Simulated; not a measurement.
# ZrO2: As on a Zr site, part 3 of 4

What does As on a Zr site do to the electrons of ZrO2 (Pnma host)? The defect is relaxed in a supercell and its densities are compared with the perfect crystal's.

DFT PBE, scalar-relativistic, plane waves, PAW. Earlier steps stand in the parts before.

## Step 4: The neutral defect

input.yaml reads:

```yaml
crystal:
  lattice:
    - [7.666092, 0.0, 0.0]
    - [0.0, 6.895578, 0.0]
    - [0.0, 0.0, 10.851681]
  atoms:
    - { symbol: As, position: [0.8412769135, 0.1248990965, 0.0880811623], spin: 0.13 }
    - { symbol: Zr, position: [0.8305169085, 0.1248886665, 0.5731354769] }
    - { symbol: Zr, position: [0.8289478135, 0.6248763019, 0.0630781066] }
    - { symbol: Zr, position: [0.830060071, 0.6248885232, 0.5717783817] }
    - { symbol: Zr, position: [0.3308867693, 0.1248602299, 0.1789967217] }
    - { symbol: Zr, position: [0.3301965104, 0.1248738878, 0.6796561794] }
    - { symbol: Zr, position: [0.3299419608, 0.6248729372, 0.1773808468] }
    - { symbol: Zr, position: [0.33411204, 0.624874275, 0.6774314741] }
    - { symbol: Zr, position: [0.6681649906, 0.3731803093, 0.3233341159] }
    - { symbol: Zr, position: [0.6712556096, 0.3747492203, 0.8236712742] }
    - { symbol: Zr, position: [0.668233695, 0.8766148792, 0.3232853206] }
    - { symbol: Zr, position: [0.6712665272, 0.8750292798, 0.8236816533] }
    - { symbol: Zr, position: [0.1702523772, 0.3758096639, 0.4286236326] }
    - { symbol: Zr, position: [0.1650073437, 0.3767315147, 0.9259942069] }
    - { symbol: Zr, position: [0.1702549913, 0.8739189373, 0.4286172696] }
    - { symbol: Zr, position: [0.1650045064, 0.8730142207, 0.9260013151] }
    - { symbol: O, position: [0.0899275204, 0.1248607657, 0.0545033777], spin: 0.09 }
    - { symbol: O, position: [0.1099341312, 0.1248691738, 0.5545325146] }
    - { symbol: O, position: [0.1120908076, 0.6248930817, 0.05527563] }
    - { symbol: O, position: [0.1109776021, 0.6248742301, 0.5531506185] }
    - { symbol: O, position: [0.3504440464, 0.3687470262, 0.0661406519] }
    - { symbol: O, position: [0.3581791999, 0.3744147683, 0.5651501228] }
    - { symbol: O, position: [0.3504657928, 0.8809936055, 0.066140464] }
    - { symbol: O, position: [0.3581802948, 0.8753295662, 0.5651481016] }
    - { symbol: O, position: [0.859274991, 0.3533612144, 0.1811126523], spin: 0.09 }
    - { symbol: O, position: [0.857259971, 0.3745999158, 0.682656949] }
    - { symbol: O, position: [0.8593062914, 0.8964076992, 0.1811301178], spin: 0.09 }
    - { symbol: O, position: [0.8572547648, 0.87516608, 0.6826594127] }
    - { symbol: O, position: [0.6040084015, 0.1248676389, 0.2008748599], spin: 0.2 }
    - { symbol: O, position: [0.61043877, 0.1248860157, 0.6985708752] }
    - { symbol: O, position: [0.6204323501, 0.6248914373, 0.1962930903] }
    - { symbol: O, position: [0.6114723933, 0.6248785112, 0.6964560296] }
    - { symbol: O, position: [0.3908450373, 0.380821766, 0.3051963436] }
    - { symbol: O, position: [0.3895959435, 0.3720660955, 0.8047431649] }
    - { symbol: O, position: [0.3908633267, 0.8689011441, 0.3051814704] }
    - { symbol: O, position: [0.3895973198, 0.8776890334, 0.8047353988] }
    - { symbol: O, position: [0.1467063736, 0.1248613512, 0.3163849766] }
    - { symbol: O, position: [0.1393823527, 0.1248799963, 0.815852546] }
    - { symbol: O, position: [0.1397552156, 0.624858544, 0.3125815367] }
    - { symbol: O, position: [0.1470182247, 0.6248793525, 0.8129949645] }
    - { symbol: O, position: [0.6406219029, 0.1248912093, 0.437429925] }
    - { symbol: O, position: [0.6562435346, 0.1248928178, 0.9367182634], spin: 0.23 }
    - { symbol: O, position: [0.6413269059, 0.6248894825, 0.4359299269] }
    - { symbol: O, position: [0.6273968787, 0.6248866922, 0.9379115262] }
    - { symbol: O, position: [0.8903431874, 0.3750258034, 0.4432379406] }
    - { symbol: O, position: [0.8921917884, 0.4012705802, 0.9373195062] }
    - { symbol: O, position: [0.8903539766, 0.8747517196, 0.4432302141] }
    - { symbol: O, position: [0.8921904377, 0.8485415749, 0.9373258533] }
magnetization:
  spin_polarized: true
basis:
  ecutwfc: 420
  fft_grid_basis: typed
kpoints:
  mp_grid: { grid: [2, 2, 1] }
hamiltonian:
  xc: pbe
  pseudopotentials: { kind: paw }
scf:
  occupations: { method: gaussian, width: 0.05 }
output:
  forces: true
  stress: false
  eigenvalues: true
  bader: true
  write_density: true
  volumetric_format: npy
  populations: true
```

The run is started by

```console
dft run input.yaml --threads 4 --pin off --max-ram 10240MiB --backend cpu --events-out ev --progress --plain --runs-dir out
```

The program printed:

```text
Warning: RAYON_NUM_THREADS=4 ignored (pool sized by the plan → 4); use --threads N
Engine: dft, x86_64-unknown-linux-gnu
Pseudopotentials: kind: paw
Pseudopotential: As, paw, valence charge 15, recommended cutoff 420 eV (normal), As.paw
Pseudopotential: Zr, paw, valence charge 12, recommended cutoff 420 eV (normal), Zr.paw
Pseudopotential: O, paw, valence charge 6, recommended cutoff 420 eV (normal), O.paw
Functional definition: PBE
  parameter kappa = 0.804
  parameter beta = 0.06672455060314922
  exchange = pbe_x(kappa = kappa, mu = beta*pi^2/3)
  correlation = pbe_c(beta = beta)
Crystal: 48 atoms, lattice volume = 573.643 Å³
Basis set: ecut = 420 eV, 11187 PW (Γ), exchange–correlation on 108×96×150 points (8 copies of the dense FFT grid, shifted against one another)
Bands: 242, of which v1, the nominal top of the filled ones, is band 194 counted from 1 (193 counted from 0)
Symmetry: 1 space group operations
Space group: P1 (ITA 1), of the structure as read, at distance tolerance 8.3e-5 Å
Magnetic group: BNS 1.1 (UNI 1), of the structure as read, at distance tolerance 8.3e-5 Å
k-points: 4
Non-local potential: As, projectors of the file, l = 0: 2, l = 1: 2, l = 2: 3, l = 3: 1
Non-local potential: Zr, projectors of the file, l = 0: 3, l = 1: 2, l = 2: 2, l = 3: 2
Non-local potential: O, projectors of the file, l = 0: 2, l = 1: 2, l = 2: 1
PAW form: soft (Blöchl's): semilocal exchange-correlation on the pseudo side does not see the compensation charge
PAW one-centre angular grid: As, 590 points (default); XC on 64 Gauss nodes
PAW one-centre angular grid: Zr, 590 points (default); XC on 64 Gauss nodes
PAW one-centre angular grid: O, 110 points (default); XC on 64 Gauss nodes
Initial density: superposition of atomic densities (chi_scale 0.1, normalization cell, long waves kept (reshape's long-wave potential 0.38 eV rms))
Starting moments: Σ|m| = 0.83 μB on 6 of 48 sites
Initial wavefunctions: pseudopotential atomic-orbital guess
Functional: x = pbe(κ = 0.804, μ = 0.2195149727645171), c = pbe(β = 0.06672455060314922)
SCF iter   1: F=—  HF=-85849.130046 eV  |F-HF|=—  |Δ(HF+E_count)|=         —  Δρ=3.48e-2 (↑3.48e-2 ↓3.22e-2)  dr2=5.20e1  dr2_m=7.43e-2  M=0.070 μB ∫|m|=0.162 μB  β_m=0.30  ethr=3.10e-3  ⟨swp⟩=5.5  Hψ=7144  notcnv=0  defer=85
Mixer restart at iter 1: flushing history
preconditioner: auto → Resta (q_TF=auto, 2.555 Å⁻¹)  ε∞=5.9  [insulator: Δε(μ)=0.152 eV  Ē_g=11.175 eV  σ=0.050 eV  W_gap=0.67  n_scr=158 (ndim 8)  ℏωp=24.9 eV  f_vac=0.000  D(μ)=19.92/eV (n_scr^D=142)  ε∞_Penn≈5.9]
spin=Collinear: Resta preconditioning applied to the charge; magnetization (m = ρ↑ − ρ↓) channel mixes plain (no charge-response kernel on spin).
SCF iter   2: F=—  HF=-85842.147841 eV  |F-HF|=—  |Δ(HF+E_count)|=    6.98e0  Δρ=2.14e-2 (↑2.14e-2 ↓2.12e-2)  dr2=1.81e1  dr2_m=3.81e-2  M=0.083 μB ∫|m|=0.143 μB  β_m=0.49  ethr=3.10e-3  ⟨swp⟩=2.0  Hψ=2726  notcnv=0  defer=298
SCF iter   3: F=—  HF=-85845.797889 eV  |F-HF|=—  |Δ(HF+E_count)|=    3.65e0  Δρ=9.45e-3 (↑9.27e-3 ↓9.45e-3)  dr2=2.45e0  dr2_m=1.78e-2  M=0.455 μB ∫|m|=0.478 μB  β_m=0.62  ethr=3.10e-3  ⟨swp⟩=2.8  Hψ=3100  notcnv=0  defer=314
SCF iter   4: F=—  HF=-85846.873434 eV  |F-HF|=—  |Δ(HF+E_count)|=    1.08e0  Δρ=4.31e-3 (↑4.03e-3 ↓4.31e-3)  dr2=2.43e-1  dr2_m=3.90e-2  M=0.885 μB ∫|m|=0.929 μB  β_m=0.81  ethr=6.34e-4  ⟨swp⟩=3.0  Hψ=3370  notcnv=0  defer=326
SCF iter   5: F=—  HF=-85847.012840 eV  |F-HF|=—  |Δ(HF+E_count)|=   1.39e-1  Δρ=2.80e-3 (↑2.80e-3 ↓2.59e-3)  dr2=1.40e-1  dr2_m=3.03e-3  M=1.000 μB ∫|m|=1.079 μB  β_m=0.72  ethr=6.29e-5  ⟨swp⟩=2.1  Hψ=3027  notcnv=0  defer=326
SCF iter   6: F=—  HF=-85847.000913 eV  |F-HF|=—  |Δ(HF+E_count)|=   1.19e-2  Δρ=7.23e-4 (↑7.23e-4 ↓7.10e-4)  dr2=1.07e-2  dr2_m=1.53e-4  M=1.000 μB ∫|m|=1.091 μB  β_m=0.72  ethr=3.62e-5  ⟨swp⟩=2.0  Hψ=2944  notcnv=0  defer=326
SCF iter   7: F=—  HF=-85847.004781 eV  |F-HF|=—  |Δ(HF+E_count)|=   3.87e-3  Δρ=2.73e-4 (↑2.73e-4 ↓2.62e-4)  dr2=1.51e-3  dr2_m=6.50e-5  M=1.000 μB ∫|m|=1.094 μB  β_m=0.86  ethr=2.76e-6  ⟨swp⟩=2.0  Hψ=2785  notcnv=0  defer=326
SCF iter   8: F=—  HF=-85847.006947 eV  |F-HF|=—  |Δ(HF+E_count)|=   2.17e-3  Δρ=1.82e-4 (↑1.82e-4 ↓1.79e-4)  dr2=6.29e-4  dr2_m=8.44e-7  M=1.000 μB ∫|m|=1.094 μB  β_m=0.77  ethr=3.91e-7  ⟨swp⟩=2.0  Hψ=2965  notcnv=0  defer=326
SCF iter   9: F=—  HF=-85847.007120 eV  |F-HF|=—  |Δ(HF+E_count)|=   1.73e-4  Δρ=4.76e-5 (↑4.36e-5 ↓4.76e-5)  dr2=4.49e-5  dr2_m=9.39e-7  M=1.000 μB ∫|m|=1.094 μB  β_m=0.80  ethr=1.62e-7  ⟨swp⟩=2.0  Hψ=2964  notcnv=0  defer=326
SCF iter  10: F=—  HF=-85847.006993 eV  |F-HF|=—  |Δ(HF+E_count)|=   1.27e-4  Δρ=2.18e-5 (↑2.18e-5 ↓2.00e-5)  dr2=7.23e-6  dr2_m=2.46e-7  M=1.000 μB ∫|m|=1.094 μB  β_m=0.80  ethr=1.16e-8  ⟨swp⟩=2.0  Hψ=3268  notcnv=0  defer=326
SCF iter  11: F=—  HF=-85847.006999 eV  |F-HF|=—  |Δ(HF+E_count)|=   5.46e-6  Δρ=9.83e-6 (↑9.83e-6 ↓9.34e-6)  dr2=1.69e-6  dr2_m=1.72e-8  M=1.000 μB ∫|m|=1.094 μB  β_m=0.74  ethr=1.87e-9  ⟨swp⟩=2.0  Hψ=2965  notcnv=0  defer=326
SCF iter  12: F=—  HF=-85847.006999 eV  |F-HF|=—  |Δ(HF+E_count)|=   7.65e-7  Δρ=3.23e-6 (↑3.10e-6 ↓3.23e-6)  dr2=2.10e-7  dr2_m=3.12e-9  M=1.000 μB ∫|m|=1.094 μB  β_m=0.79  ethr=4.37e-10  ⟨swp⟩=2.0  Hψ=2965  notcnv=0  defer=326
SCF iter  13: F=—  HF=-85847.007000 eV  |F-HF|=—  |Δ(HF+E_count)|=   1.58e-7  Δρ=1.96e-6 (↑1.78e-6 ↓1.96e-6)  dr2=7.69e-8  dr2_m=6.39e-10  M=1.000 μB ∫|m|=1.094 μB  β_m=0.76  ethr=2.58e-11  ⟨swp⟩=11.9  Hψ=10207  notcnv=0
SCF iter  14: F=-85847.007000 eV  HF=-85847.007000 eV  |F-HF|=1.27e-9  |Δ(HF+E_count)|=   1.38e-8  Δρ=6.11e-7 (↑5.81e-7 ↓6.11e-7)  dr2=9.51e-9  dr2_m=9.82e-11  M=1.000 μB ∫|m|=1.094 μB  ethr=1.99e-11  ⟨swp⟩=3.0  Hψ=4792  notcnv=0
SCF 1 converged in 14 iterations: F = -85847.007000 eV  dr2 = 9.51e-9
SCF converged after 14 iterations
Magnetization: 0.9999 μB (193.9999 up, 193.0001 down)
Absolute magnetization: 1.0707 μB (∫|ρ↑−ρ↓|, with the PAW one-centre terms)
Spin contamination: 0.0017 ħ² per cell (⟨S²⟩ above its minimum at these occupations)
Per-site moments (μB) at R_I (Å): [(0.12746555509009738, 0.7739231412462336), (0.0002538196038168832, 0.8541703342451425), (0.001659150929035775, 0.8486128804712638), (0.00015721222222077536, 0.8520478359953795), (0.005182103373478874, 0.8470171916883744), (-9.459502053918861e-5, 0.8577763623105527), (0.001458681775817814, 0.853214671705818), (0.00032787706441081416, 0.8475108872346253), (0.0031770876850940478, 0.875902565082855), (0.00585381926424042, 0.8627967387751481), (0.0031927140882934356, 0.876022288967996), (0.005856736437797133, 0.8627878863939955), (7.78389079830048e-5, 0.8524462595214088), (0.0006312767730648831, 0.8590319707659565), (7.802392367286813e-5, 0.8524570535716621), (0.0006329445197103931, 0.8590608074136497), (0.09005458037880791, 0.8005354785943659), (0.0009455499741513259, 0.8875060220663905), (-6.305389587102752e-6, 0.8793966878250692), (-6.416919570587142e-6, 0.892239940048593), (0.004930774858377641, 0.8590319707659565), (0.0004348297787266399, 0.8524462595214088), (0.004936159159609719, 0.8590608074136497), (0.00043497044224288464, 0.8524570535716621), (0.0888239248094697, 0.7739231412462336), (9.082652764760657e-5, 0.8627967387751481), (0.08880862846959023, 0.7740424248550088), (9.160973728706176e-5, 0.8627878863939955), (0.03270018775664736, 0.8692170575584742), (0.015598188230523653, 0.8902351596882121), (0.0067949048863597695, 0.8890285479694584), (0.000576104071564841, 0.8812109390279371), (0.003280041325294104, 0.8809771465095), (0.004118010859055915, 0.8939565678036343), (0.0032864256563360917, 0.8811269618297768), (0.0041180163116799375, 0.8940079764304961), (0.0009360190822233654, 0.8470171916883744), (0.0029303679213879183, 0.8577763623105527), (0.0024814430963996797, 0.853214671705818), (0.001916639411560602, 0.8475108872346253), (0.006734446761872924, 0.8541703342451425), (0.22862628766065604, 0.8737282949391647), (-0.000451309835485992, 0.8520478359953795), (0.00708279897438418, 0.8486128804712638), (0.0008103097293322257, 0.8841555840344991), (0.003594717084100327, 0.86701693982555), (0.0008119086070094717, 0.8841219867937363), (0.003604973880084122, 0.8669968737385699)]
Free energy (F): -85847.007000 eV
Harris-Foulkes:  -85847.007000 eV  (|F-HF|=1.27e-9)
Internal energy: -85847.006984 eV  (E = F + TS)
E sigma→0 (E₀):  -85847.006992 eV
Entropy (-TS):   -0.000015 eV (-0.000 meV/atom)
Fermi energy:    11.426272 eV
--- Per-component energies (eV) ---
  E_band       = -1732.031021
  E_kinetic    = 10759.601833
  E_local      = -22312.070306  (includes V_loc(G=0)·N_el)
  E_nonlocal   = 2001.066320
  E_hartree    = 7957.432584
  E_xc         = -4901.030543
  E_vxc        = -6002.646606  (∫ρ·V_xc dr)
  E_paw        = -51186.513797  (= ΣΔE_a)
  E_vpaw       = -2092.929081  (= ΣTr[D̂ρ^β])
  E_aug_tail   = 0.079466  (compensation charges beyond the density's cutoff)
  E_ewald      = -28165.572542
  E_smearing   = -0.000015  (= −TS)
  E_closure    = -0.000000  (closes the sum)
  Σ components = -85847.007000   (vs F -85847.007000, Δ=0.00e0)
--- Forces (eV/Å), atoms counted from 1 ---
  atom   1  As    -0.00463208    -0.00127804     0.00985437
  atom   2  Zr     0.00018855    -0.00045495     0.00385390
  atom   3  Zr    -0.00356720     0.00110913     0.00837437
  atom   4  Zr    -0.00797773    -0.00019789    -0.00135280
  atom   5  Zr    -0.00810714    -0.00000197    -0.00306258
  atom   6  Zr    -0.00003951    -0.00077064     0.00365134
  atom   7  Zr    -0.00431457     0.00054839    -0.00078909
  atom   8  Zr    -0.00710107     0.00089947     0.01126517
  atom   9  Zr     0.01241050    -0.00263284    -0.02375983
  atom  10  Zr     0.00975453     0.00018800     0.00710738
  atom  11  Zr     0.00562092     0.00072549    -0.01785750
  atom  12  Zr     0.00832521    -0.00042554     0.00609998
  atom  13  Zr    -0.00617111     0.00065823    -0.00794396
  atom  14  Zr     0.00054767     0.00467447     0.00116412
  atom  15  Zr    -0.00391763    -0.00040346    -0.00805396
  atom  16  Zr     0.00139820    -0.00393390     0.00023018
  atom  17  O     -0.01105144     0.00129434     0.00239323
  atom  18  O      0.00241824     0.00040014    -0.00179497
  atom  19  O      0.00360423    -0.00062754     0.00477196
  atom  20  O      0.00136299    -0.00001204    -0.00041285
  atom  21  O     -0.00330945    -0.00032478    -0.00355943
  atom  22  O      0.00403545    -0.00033122     0.00269404
  atom  23  O     -0.00413667     0.00049980    -0.00472615
  atom  24  O      0.00360769     0.00067812     0.00274837
  atom  25  O     -0.00282001    -0.00077948     0.00688573
  atom  26  O     -0.00099373    -0.00058062     0.00287666
  atom  27  O     -0.00156253     0.00150945     0.00334473
  atom  28  O     -0.00078745     0.00091416     0.00242349
  atom  29  O      0.00469063     0.00076805     0.00390436
  atom  30  O     -0.00232127    -0.00003212     0.00084277
  atom  31  O      0.00178680    -0.00067585     0.00075395
  atom  32  O     -0.00018411     0.00000731    -0.00060870
  atom  33  O      0.00619748     0.00349532     0.00378203
  atom  34  O      0.00167485    -0.00506744    -0.00260702
  atom  35  O      0.00500438    -0.00233444     0.00501073
  atom  36  O      0.00154933     0.00540875    -0.00162624
  atom  37  O      0.00430837     0.00045254     0.00241874
  atom  38  O      0.00777784    -0.00004525    -0.00861026
  atom  39  O      0.00164266     0.00058569     0.00413158
  atom  40  O      0.00421203    -0.00028552    -0.01088465
  atom  41  O     -0.00171097    -0.00065946    -0.00143156
  atom  42  O     -0.01194200     0.00026519     0.00244502
  atom  43  O     -0.00087213     0.00037620     0.00179030
  atom  44  O     -0.00074643     0.00017530    -0.00177989
  atom  45  O      0.00022532    -0.00241680    -0.00076883
  atom  46  O     -0.00159552    -0.00885860    -0.00176725
  atom  47  O     -0.00038758     0.00153440    -0.00031405
  atom  48  O     -0.00214362     0.00596213    -0.00111242
  max |Σ_I F_I| component: 4.91e-5 eV/Å
--- Band table (eV; the first three rows and the last of 8) ---
[... 4 lines left out ...]
--- Löwdin populations: 48 sites ---
  site symbol       q [e]    m [muB]
     0     As     13.5395     0.2752
     1     Zr     10.5634     0.0013
     2     Zr     10.5572     0.0064
     3     Zr     10.5601     0.0005
     4     Zr     10.5639     0.0126
     5     Zr     10.5552    -0.0006
     6     Zr     10.5457     0.0033
     7     Zr     10.5577     0.0007
     8     Zr     10.5481     0.0093
     9     Zr     10.5576     0.0143
    10     Zr     10.5482     0.0094
    11     Zr     10.5576     0.0143
    12     Zr     10.5584     0.0002
    13     Zr     10.5569     0.0015
    14     Zr     10.5584     0.0002
    15     Zr     10.5569     0.0015
    16      O      6.6971     0.0940
    17      O      6.6871     0.0011
    18      O      6.6813     0.0001
    19      O      6.6877     0.0000
    20      O      6.6515     0.0050
    21      O      6.6542     0.0005
    22      O      6.6514     0.0050
    23      O      6.6542     0.0005
    24      O      6.6730     0.0963
    25      O      6.6500     0.0002
    26      O      6.6729     0.0963
    27      O      6.6500     0.0002
    28      O      6.6897     0.0316
    29      O      6.6808     0.0169
    30      O      6.7037     0.0069
    31      O      6.6878     0.0006
    32      O      6.6811     0.0042
    33      O      6.6911     0.0042
    34      O      6.6812     0.0042
    35      O      6.6911     0.0042
    36      O      6.6524     0.0012
    37      O      6.6509     0.0033
    38      O      6.6591     0.0024
    39      O      6.6334     0.0024
    40      O      6.6496     0.0091
    41      O      6.6390     0.2395
    42      O      6.6554    -0.0006
    43      O      6.6532     0.0090
    44      O      6.6899     0.0006
    45      O      6.6581     0.0023
    46      O      6.6898     0.0006
    47      O      6.6581     0.0024
  spilling = 0.004417 (of n_electrons = 387.000000)
--- Bader charges: 48 sites ---
  site symbol  charge [e]  shift [e]    m [muB]
     0     As      2.0551     0.0085     0.2376
     1     Zr      2.5808     0.0001     0.0010
     2     Zr      2.5774     0.0001     0.0049
     3     Zr      2.5814     0.0000     0.0003
     4     Zr      2.5763     0.0003     0.0105
     5     Zr      2.5862     0.0001    -0.0002
     6     Zr      2.5854     0.0001     0.0029
     7     Zr      2.5838     0.0001     0.0007
     8     Zr      2.5880     0.0001     0.0071
     9     Zr      2.5791     0.0000     0.0119
    10     Zr      2.5880     0.0001     0.0071
    11     Zr      2.5791     0.0000     0.0119
    12     Zr      2.5844     0.0000     0.0002
    13     Zr      2.5860     0.0001     0.0016
    14     Zr      2.5844     0.0000     0.0002
    15     Zr      2.5860     0.0001     0.0016
    16      O     -1.2438     0.0020     0.1024
    17      O     -1.3180     0.0003     0.0010
    18      O     -1.3120     0.0003     0.0001
    19      O     -1.3211     0.0003     0.0000
    20      O     -1.2665     0.0003     0.0062
    21      O     -1.2663     0.0003     0.0005
    22      O     -1.2665     0.0003     0.0062
    23      O     -1.2663     0.0003     0.0005
    24      O     -1.1946     0.0032     0.1047
    25      O     -1.2641     0.0003     0.0005
    26      O     -1.1946     0.0032     0.1047
    27      O     -1.2641     0.0003     0.0005
    28      O     -1.2615     0.0001     0.0373
    29      O     -1.3124     0.0003     0.0181
    30      O     -1.3276     0.0003     0.0091
    31      O     -1.3209     0.0002     0.0008
    32      O     -1.3156     0.0002     0.0037
    33      O     -1.3192     0.0003     0.0050
    34      O     -1.3156     0.0002     0.0037
    35      O     -1.3193     0.0003     0.0050
    36      O     -1.2635     0.0003     0.0009
    37      O     -1.2653     0.0003     0.0033
    38      O     -1.2648     0.0002     0.0037
    39      O     -1.2539     0.0004     0.0021
    40      O     -1.2630     0.0003     0.0075
    41      O     -1.1262     0.0001     0.2475
    42      O     -1.2663     0.0003    -0.0001
    43      O     -1.2555     0.0002     0.0081
    44      O     -1.3202     0.0003     0.0017
    45      O     -1.2662     0.0002     0.0069
    46      O     -1.3202     0.0003     0.0017
    47      O     -1.2662     0.0002     0.0069
  estimated error of the sums over rays = 6.1e-4 e
```

It took 5.5 min on 4 threads of Intel Xeon at 2.50GHz (Skylake/Cascade Lake), shared host; peak memory 3 GiB.

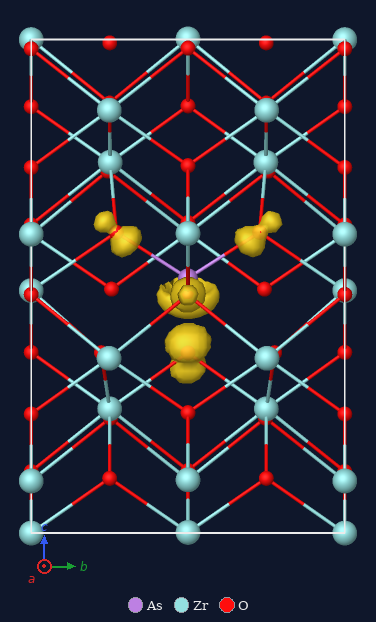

Spin density (up less down): yellow surfaces at +0.1 and cyan ones at −0.1 e/Å³, in the supercell (defect at the centre) seen along the a axis.

*How large is the moment, and where does it sit?*

The supercell carries 1.0 μB.
The unpaired spin is localised: about 85 % lies on the atoms within 3.2 Å of the site, which are 15 % of all atoms; mostly on one O atom 2.0 Å from the site (25 %), the As atom at the site (20 %) and three O atoms 2.0 Å from the site (30 % together).

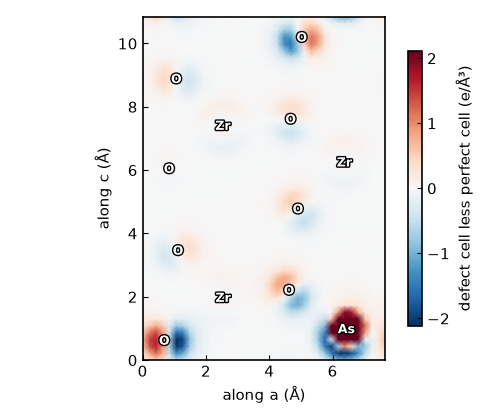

Density of the defect cell less that of the perfect one in a lattice plane of the grid's cell (edges 7.67 and 10.85 Å, at 0.125 of the third edge), which holds As and Zr and O; moved atoms show as pairs of gain and loss.

(Part 3 of 4 ends here.)
